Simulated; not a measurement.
# Geometry relaxation, with input and output: C6O3S3W

C6O3S3W (fac-W(CS)3(CO)3), computed with RKS PBE-D4/def2-SVP.

The geometry: GFN2-xTB start. Figures and captions count atoms from 1; the log counts them from 0 in places.

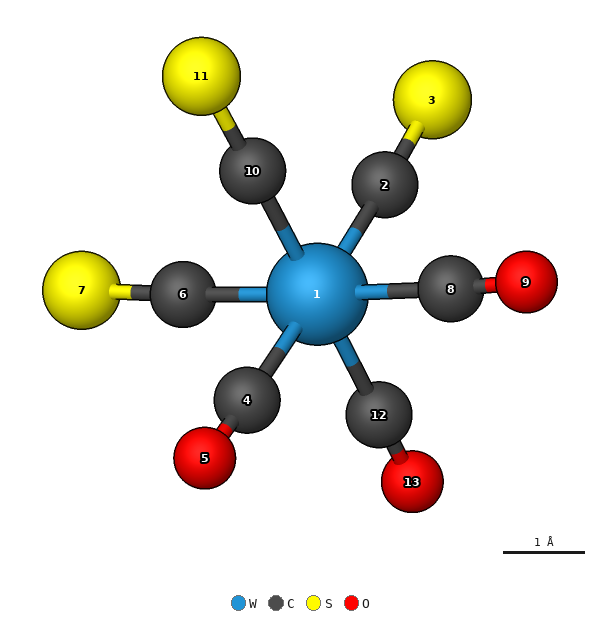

**Figure 1.** The input geometry (ball-and-stick view, seen at a tilt; atoms are numbered from 1 in the order of the input). Sticks mark near contacts. Bond lengths as drawn: C–O 1.14 Å, C–S 1.54 Å and C–W 2.01 to 2.03 Å.

Input file
```yaml
crystal:
  periodic: [false, false, false]
  atoms:
    - {symbol: W, position_ang: [-0.061550, -0.061760, -0.059430]}
    - {symbol: C, position_ang: [-0.059830, -0.046920, 1.972210]}
    - {symbol: S, position_ang: [-0.025690, 0.003910, 3.507130]}
    - {symbol: C, position_ang: [-0.032350, -0.033620, -2.073850]}
    - {symbol: O, position_ang: [0.009910, 0.014390, -3.211660]}
    - {symbol: C, position_ang: [1.969720, -0.033590, -0.032340]}
    - {symbol: S, position_ang: [3.503140, 0.027600, 0.024420]}
    - {symbol: C, position_ang: [-2.076480, -0.046400, -0.038650]}
    - {symbol: O, position_ang: [-3.214640, -0.006470, 0.007370]}
    - {symbol: C, position_ang: [-0.042160, 1.969720, -0.042530]}
    - {symbol: S, position_ang: [0.022280, 3.503570, -0.000630]}
    - {symbol: C, position_ang: [-0.023910, -2.076320, -0.042380]}
    - {symbol: O, position_ang: [0.031560, -3.214110, -0.009660]}
basis:
  gaussian: {orbitals: def2-SVP}
hamiltonian: {xc: pbe, dispersion: d4}
scf: {lower_state_search: "off"}
output: {orbitals: {seedname: orbitals}}
relax: {f_tol: 0.03, max_steps: 70}
```

Launch command:
```bash
dft run in.yaml --threads 4 --pin off --events-out ev --progress --plain --max-ram 6963MiB
```

The program's output
```
Functional definition: PBE
  name "PBE"
  cite "Perdew, Burke & Ernzerhof, Phys. Rev. Lett. 77, 3865 (1996) doi:10.1103/PhysRevLett.77.3865"
  parent pbe
  parameter kappa = 0.804
  parameter beta = 0.06672455060314922
  exchange = pbe_x(kappa = kappa, mu = beta*pi^2/3)
  correlation = pbe_c(beta = beta)
these checks for a lower state are left out or cut short: stability, starts, cluster_reference, orbital_swaps, neighbouring_geometries, increment
2299 factors; their error is unknown
mean field evaluation 1: about -46609.5266 eV, gradient 1.3e2 eV
mean field evaluation 2: about -46228.8356 eV, gradient 3.3e2 eV
mean field evaluation 4: about -46619.6734 eV, gradient 1.1e2 eV
mean field evaluation 8: about -46649.6842 eV, gradient 1.5e0 eV
mean field evaluation 16: about -46649.5675 eV, gradient 6.2e-3 eV
mean field -46649.56747629 eV, -1714.3399845411 hartree, gradient 1.8e-6 eV, S^2 0.000000; 0 other end points of the search recorded, 0 dependent functions left out
the calculation of the forces begins
reference -46649.56753382 eV, -1714.3399866554 hartree; 61, 61 occupied and 151, 151 virtual orbitals, 2299 factors
relax step   1: F+E_penalty+E_count = -46650.30022545 eV  Δ(F+E_penalty+E_count) = +0.000e0 eV  max|allowed force component| = 2.266e0 eV/Å  Δτ_max = 0.0000 Å  (27 SCF iters, accepted)
these checks for a lower state are left out or cut short: stability, starts, cluster_reference, orbital_swaps, neighbouring_geometries, increment
2299 factors; their error is unknown
mean field evaluation 32: about -46650.0328 eV, gradient 9.6e-1 eV
mean field -46649.92246248 eV, -1714.3530300429 hartree, gradient 1.7e-6 eV, S^2 0.000000; 0 other end points of the search recorded, 0 dependent functions left out
the calculation of the forces begins
reference -46649.92251923 eV, -1714.3530321285 hartree; 61, 61 occupied and 151, 151 virtual orbitals, 2299 factors
relax step   2: F+E_penalty+E_count = -46650.62543900 eV  Δ(F+E_penalty+E_count) = -3.252e-1 eV  max|allowed force component| = 1.043e0 eV/Å  Δτ_max = 0.0983 Å  (29 SCF iters, accepted)
these checks for a lower state are left out or cut short: stability, starts, cluster_reference, orbital_swaps, neighbouring_geometries, increment
2299 factors; their error is unknown
mean field -46649.94570557 eV, -1714.3538842109 hartree, gradient 2.7e-6 eV, S^2 0.000000; 0 other end points of the search recorded, 0 dependent functions left out
the calculation of the forces begins
reference -46649.94576253 eV, -1714.3538863040 hartree; 61, 61 occupied and 151, 151 virtual orbitals, 2299 factors
relax step   3: F+E_penalty+E_count = -46650.65146267 eV  Δ(F+E_penalty+E_count) = -2.602e-2 eV  max|allowed force component| = 3.291e-1 eV/Å  Δτ_max = 0.0141 Å  (24 SCF iters, accepted)
these checks for a lower state are left out or cut short: stability, starts, cluster_reference, orbital_swaps, neighbouring_geometries, increment
2299 factors; their error is unknown
mean field -46649.94929523 eV, -1714.3540161282 hartree, gradient 2.1e-6 eV, S^2 0.000000; 0 other end points of the search recorded, 0 dependent functions left out
the calculation of the forces begins
reference -46649.94935230 eV, -1714.3540182258 hartree; 61, 61 occupied and 151, 151 virtual orbitals, 2299 factors
relax step   4: F+E_penalty+E_count = -46650.65522305 eV  Δ(F+E_penalty+E_count) = -3.760e-3 eV  max|allowed force component| = 1.734e-1 eV/Å  Δτ_max = 0.0095 Å  (24 SCF iters, accepted)
these checks for a lower state are left out or cut short: stability, starts, cluster_reference, orbital_swaps, neighbouring_geometries, increment
2299 factors; their error is unknown
mean field -46649.94950093 eV, -1714.3540236878 hartree, gradient 2.3e-6 eV, S^2 0.000000; 0 other end points of the search recorded, 0 dependent functions left out
the calculation of the forces begins
reference -46649.94955799 eV, -1714.3540257847 hartree; 61, 61 occupied and 151, 151 virtual orbitals, 2299 factors
relax step   5: F+E_penalty+E_count = -46650.65563076 eV  Δ(F+E_penalty+E_count) = -4.077e-4 eV  max|allowed force component| = 7.021e-3 eV/Å  Δτ_max = 0.0032 Å  (25 SCF iters, accepted)
```

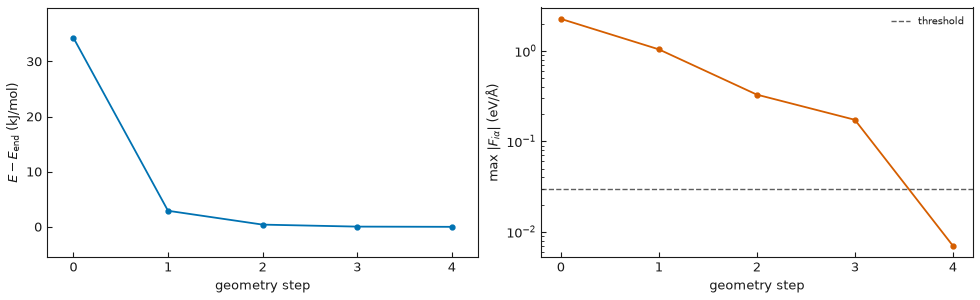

**Figure 2.** Progress of the relaxation, step by step (the first geometry is step 0 here and step 1 in the log).

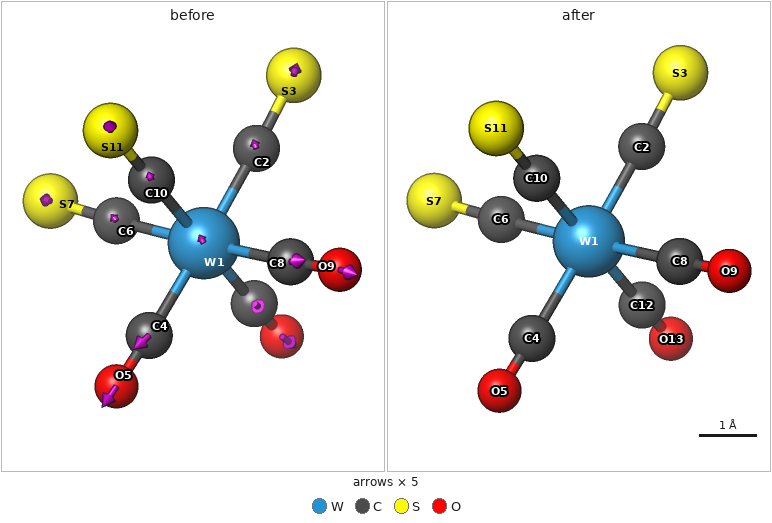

**Figure 3.** Before (left) and after (right) the relaxation, at one scale (ball-and-stick view, seen at a tilt). The pink arrows give the displacements, magnified 5 times. The atom that moves furthest after the best rigid fit is O5 (0.097 Å). Largest moves by element: O 0.097 Å, C 0.083 Å, S 0.060 Å, W 0.036 Å. Among the contacts that change: W1–C12 2.015 → 2.113 Å, W1–C8 2.015 → 2.113 Å, C10–S11 1.536 → 1.562 Å, C12–O13 1.140 → 1.156 Å. The energy falls by 34.3 kJ/mol in 4 geometry steps. Largest force component: 2.3 eV/Å at the start, 0.007 eV/Å at the end. (Atoms are counted from 1 in the order of the input.)

```
Total energy: -46650.65568782 eV, -1714.3799755771 hartree
Atom 0 at    -0.039657    -0.040032    -0.039998 Å, force     0.000020    -0.000310     0.002279 eV/Å
Atom 1 at    -0.037045    -0.030498     1.997240 Å, force     0.000032     0.000305     0.002047 eV/Å
Atom 2 at    -0.009881     0.003625     3.559007 Å, force     0.000394    -0.000237    -0.003632 eV/Å
Atom 3 at    -0.013010    -0.016768    -2.153127 Å, force    -0.000533    -0.000052    -0.004537 eV/Å
Atom 4 at     0.019635     0.015465    -3.308340 Å, force     0.000532    -0.000197     0.006893 eV/Å
Atom 5 at     1.997372    -0.020220    -0.018220 Å, force     0.001599     0.000594    -0.000785 eV/Å
Atom 6 at     3.558543     0.022370     0.025664 Å, force    -0.003613    -0.000510    -0.000101 eV/Å
Atom 7 at    -2.153053    -0.027148    -0.027079 Å, force    -0.004244    -0.000119    -0.001102 eV/Å
Atom 8 at    -3.308556    -0.000908     0.000099 Å, force     0.006944    -0.000054    -0.000072 eV/Å
Atom 9 at    -0.031953     1.997146    -0.025453 Å, force     0.000628     0.001593    -0.000874 eV/Å
Atom 10 at     0.002725     3.558701     0.011207 Å, force    -0.001026    -0.003680     0.000532 eV/Å
Atom 11 at    -0.010670    -2.153249    -0.024085 Å, force    -0.000061    -0.004355    -0.001544 eV/Å
Atom 12 at     0.025551    -3.308484     0.003085 Å, force    -0.000673     0.007021     0.000896 eV/Å
Dipole moment:     0.094312     0.095187     0.095513 e Å
Checks for a lower state left out: stability, starts, cluster_reference, orbital_swaps, neighbouring_geometries, increment
```

Trajectory as extended XYZ (Å, eV, eV/Å), 5 frames, from step=1 to step=5
```
13
Properties=species:S:1:pos:R:3:forces:R:3 step=1 energy=-46650.30022
W    -0.0616   -0.0618   -0.0594    0.9955   1.0023   1.0392
C    -0.0598   -0.0469    1.9722   -0.0001  -0.0089  -0.7650
S    -0.0257    0.0039    3.5071    0.0170   0.0288   1.3912
C    -0.0323   -0.0336   -2.0739   -0.0120  -0.0065   0.4998
O     0.0099    0.0144   -3.2117    0.0575   0.0601  -2.2662
C     1.9697   -0.0336   -0.0323   -0.7920  -0.0220  -0.0175
S     3.5031    0.0276    0.0244    1.4158   0.0413   0.0390
C    -2.0765   -0.0464   -0.0386    0.4802   0.0016  -0.0144
O    -3.2146   -0.0065    0.0074   -2.2428   0.0432   0.0550
C    -0.0422    1.9697   -0.0425   -0.0188  -0.7867  -0.0227
S     0.0223    3.5036   -0.0006    0.0378   1.4113   0.0313
C    -0.0239   -2.0763   -0.0424   -0.0125   0.4995  -0.0149
O     0.0316   -3.2141   -0.0097    0.0745  -2.2640   0.0454
13
Properties=species:S:1:pos:R:3:forces:R:3 step=2 energy=-46650.62544
W    -0.0506   -0.0511   -0.0480    0.4123   0.4189   0.4052
C    -0.0484   -0.0367    2.0168   -0.0104  -0.0205  -1.0328
S    -0.0216    0.0044    3.5654    0.0098   0.0142   0.6187
C    -0.0196   -0.0193   -2.1515    0.0026   0.0028  -0.1353
O     0.0166    0.0215   -3.3087   -0.0080  -0.0102   0.1588
C     2.0138   -0.0249   -0.0215   -1.0425  -0.0281  -0.0256
S     3.5613    0.0265    0.0273    0.6295   0.0187   0.0185
C    -2.1545   -0.0312   -0.0263   -0.1358   0.0036   0.0088
O    -3.3119    0.0022    0.0113    0.1597  -0.0092  -0.0132
C    -0.0333    2.0135   -0.0343   -0.0234  -1.0399  -0.0133
S     0.0181    3.5615    0.0014    0.0152   0.6264   0.0128
C    -0.0091   -2.1547   -0.0300    0.0023  -0.1334   0.0042
O     0.0391   -3.3118   -0.0018   -0.0112   0.1569  -0.0066
13
Properties=species:S:1:pos:R:3:forces:R:3 step=3 energy=-46650.65146
W    -0.0439   -0.0443   -0.0428    0.1656   0.1673   0.1747
C    -0.0433   -0.0337    2.0039    0.0009  -0.0002  -0.3258
S    -0.0186    0.0033    3.5612    0.0022   0.0019   0.1994
C    -0.0178   -0.0187   -2.1482    0.0087   0.0108  -0.1973
O     0.0146    0.0170   -3.3051   -0.0065  -0.0090   0.1501
C     2.0025   -0.0226   -0.0191   -0.3291  -0.0017  -0.0066
S     3.5589    0.0244    0.0269    0.2028   0.0028   0.0049
C    -2.1496   -0.0296   -0.0263   -0.1975   0.0091   0.0079
O    -3.3067   -0.0009    0.0054    0.1509  -0.0075  -0.0083
C    -0.0319    2.0023   -0.0299    0.0014  -0.3282  -0.0035
S     0.0125    3.5591    0.0041    0.0000   0.2015   0.0042
C    -0.0095   -2.1498   -0.0278    0.0111  -0.1972   0.0038
O     0.0330   -3.3066   -0.0024   -0.0105   0.1504  -0.0035
13
Properties=species:S:1:pos:R:3:forces:R:3 step=4 energy=-46650.65522
W    -0.0395   -0.0399   -0.0397   -0.0086  -0.0089  -0.0072
C    -0.0374   -0.0301    1.9974   -0.0007  -0.0007  -0.0036
S    -0.0110    0.0044    3.5593    0.0007  -0.0001  -0.0065
C    -0.0138   -0.0167   -2.1547   -0.0060  -0.0061   0.1726
O     0.0177    0.0152   -3.3085    0.0057   0.0051  -0.1505
C     1.9973   -0.0196   -0.0173   -0.0043  -0.0007  -0.0021
S     3.5586    0.0236    0.0272   -0.0060  -0.0003   0.0002
C    -2.1549   -0.0273   -0.0265    0.1734  -0.0050  -0.0061
O    -3.3089   -0.0016    0.0009   -0.1505   0.0043   0.0043
C    -0.0307    1.9971   -0.0255   -0.0007  -0.0043  -0.0010
S     0.0058    3.5587    0.0106   -0.0011  -0.0060   0.0006
C    -0.0099   -2.1551   -0.0247   -0.0073   0.1729  -0.0057
O     0.0266   -3.3088    0.0014    0.0054  -0.1501   0.0051
13
Properties=species:S:1:pos:R:3:forces:R:3 step=5 energy=-46650.65563
W    -0.0397   -0.0400   -0.0400    0.0000  -0.0003   0.0023
C    -0.0370   -0.0305    1.9972    0.0000   0.0003   0.0020
S    -0.0099    0.0036    3.5590    0.0004  -0.0002  -0.0036
C    -0.0130   -0.0168   -2.1531   -0.0005  -0.0001  -0.0045
O     0.0196    0.0155   -3.3083    0.0005  -0.0002   0.0069
C     1.9974   -0.0202   -0.0182    0.0016   0.0006  -0.0008
S     3.5585    0.0224    0.0257   -0.0036  -0.0005  -0.0001
C    -2.1531   -0.0271   -0.0271   -0.0042  -0.0001  -0.0011
O    -3.3086   -0.0009    0.0001    0.0069  -0.0001  -0.0001
C    -0.0320    1.9971   -0.0255    0.0006   0.0016  -0.0009
S     0.0027    3.5587    0.0112   -0.0010  -0.0037   0.0005
C    -0.0107   -2.1532   -0.0241   -0.0001  -0.0044  -0.0015
O     0.0256   -3.3085    0.0031   -0.0007   0.0070   0.0009
```

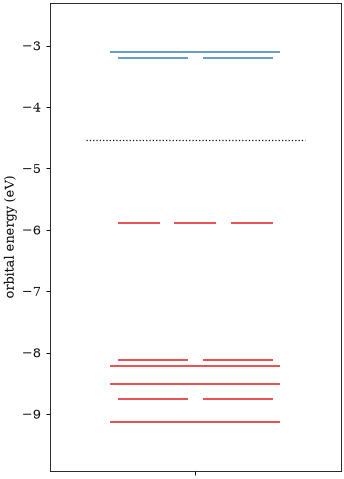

**Figure 4.** Orbital energies near the frontier; the dotted line parts filled from empty levels, and levels within 0.02 eV of each other stand side by side. Highest filled −5.89 eV, lowest empty −3.20 eV, 2.69 eV apart.

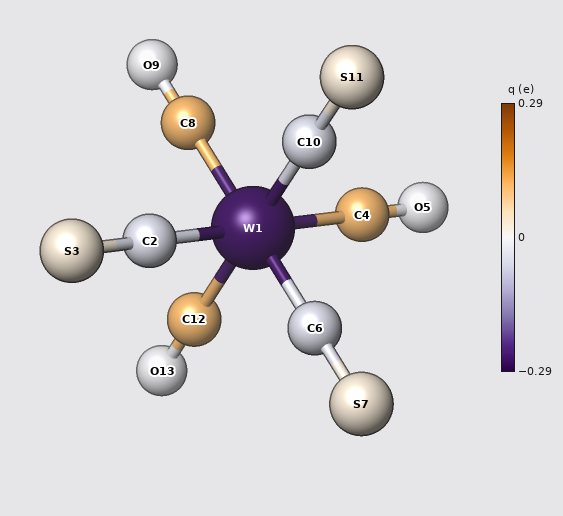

**Figure 5.** Mulliken charges, as the colour of each atom (ball-and-stick view, seen on its broad side; atoms are numbered from 1 in the order of the input). By element: W −0.27, C −0.04 to +0.12, S +0.03 and O −0.01 e.

Summary

| quantity | value |
| --- | --- |
| outcome | converged |
| total energy | −46650.6557 eV |
| mean-field energy | −46649.9496 eV |
| dispersion energy | −0.7061 eV |
| HOMO | −5.89 eV |
| LUMO | −3.20 eV |
| largest force (length of the vector) at the end | 0.007 eV/Å |
| dipole moment | 0.79 D |
| hardware | 4 threads of Arm Neoverse V2, 23 GiB of memory available, shared host |
| wall time | 16 s (CPU time 59 s) |
| peak memory | 0.39 GiB |
